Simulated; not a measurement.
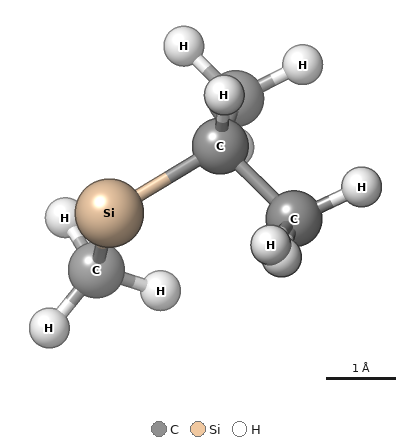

Figure 1. The input geometry (ball-and-stick view, seen at a tilt).

## C4H10Si: single-point calculation

- system: C4H10Si
- method: UKS revPBE0/ANO-RCC-VTZP

Some settings of this run were made unusual or wrong on purpose. The geometry comes from this level: PBE0-D4/def2-TZVP.

## Input
```yaml
crystal:
  periodic: [false, false, false]
  atoms:
    - {symbol: C, position_ang: [-1.864044, -1.016908, 0.019372]}
    - {symbol: Si, position_ang: [-0.441198, -1.182866, 1.262959]}
    - {symbol: C, position_ang: [0.730494, 0.188374, 0.622912]}
    - {symbol: C, position_ang: [1.488333, -0.528315, -0.504071]}
    - {symbol: C, position_ang: [0.137729, 1.506604, 0.152152]}
    - {symbol: H, position_ang: [-2.480341, -0.179396, 0.382371]}
    - {symbol: H, position_ang: [-1.564253, -0.762989, -1.001742]}
    - {symbol: H, position_ang: [-2.505837, -1.899302, -0.000441]}
    - {symbol: H, position_ang: [1.448534, 0.386070, 1.427690]}
    - {symbol: H, position_ang: [2.357976, 0.055890, -0.821530]}
    - {symbol: H, position_ang: [1.914113, -1.514937, 0.096849]}
    - {symbol: H, position_ang: [1.864113, -1.514937, -0.203151]}
    - {symbol: H, position_ang: [0.917468, 2.184628, -0.213401]}
    - {symbol: H, position_ang: [-0.570638, 1.358154, -0.667107]}
    - {symbol: H, position_ang: [-0.392067, 2.025969, 0.955628]}
basis:
  gaussian: {orbitals: ANO-RCC-VTZP}
magnetization: {spin_polarized: true, initial_magnetization: 0}
hamiltonian: {xc: {name: revPBE0}}
```

Hardware: 4 threads of Arm Neoverse V1, 23 GiB of memory available, shared host.

Run as:
```bash
dft run in.yaml --threads 4 --pin off --events-out ev --progress --plain --max-ram 10444MiB
```

## Output
```
Functional definition: revPBE0
  name "revPBE0"
  cite "Zhang & Yang, Phys. Rev. Lett. 80, 890 (1998) doi:10.1103/PhysRevLett.80.890"
  cite "Adamo & Barone, J. Chem. Phys. 110, 6158 (1999) doi:10.1063/1.478522"
  cite "Perdew, Burke & Ernzerhof, Phys. Rev. Lett. 77, 3865 (1996) doi:10.1103/PhysRevLett.77.3865"
  parameter a = 0.25
  parameter kappa = 1.245
  parameter beta = 0.06672455060314922
  exchange = (1 - a)*pbe_x(kappa = kappa, mu = beta*pi^2/3) + a*exact_x
  correlation = pbe_c(beta = beta)
1841 factors; their error is unknown
mean field evaluation 1: about -12172.1933 eV, gradient 5.2e1 eV
mean field evaluation 2: about -12137.5142 eV, gradient 8.2e1 eV
mean field evaluation 4: about -12185.4068 eV, gradient 4.6e0 eV
mean field evaluation 8: about -12185.5617 eV, gradient 1.6e-1 eV
mean field evaluation 16: about -12185.6096 eV, gradient 4.6e-4 eV
mean field -12185.60962352 eV, -447.8128939614 hartree, gradient 4.3e-6 eV, S^2 0.000000; 1 other end points of the search recorded, 0 dependent functions left out
reference -12185.60970374 eV, -447.8128969094 hartree; 24, 24 occupied and 270, 270 virtual orbitals, 1841 factors
Total energy: -12185.60970374 eV, -447.8128969094 hartree
Relativity: scalar
```

## What the run reported

| quantity | value |
| --- | --- |
| outcome | converged |
| total energy | −12185.6097 eV |
| SCF solution under orbital rotations | stable |
| wall time | 29 s (CPU time 1.9 min) |
| peak memory | 1.9 GiB |

A setting was made wrong on purpose: two atoms are placed far too close. The run converged all the same; its numbers are those of the faulty input and shouldn't be used.
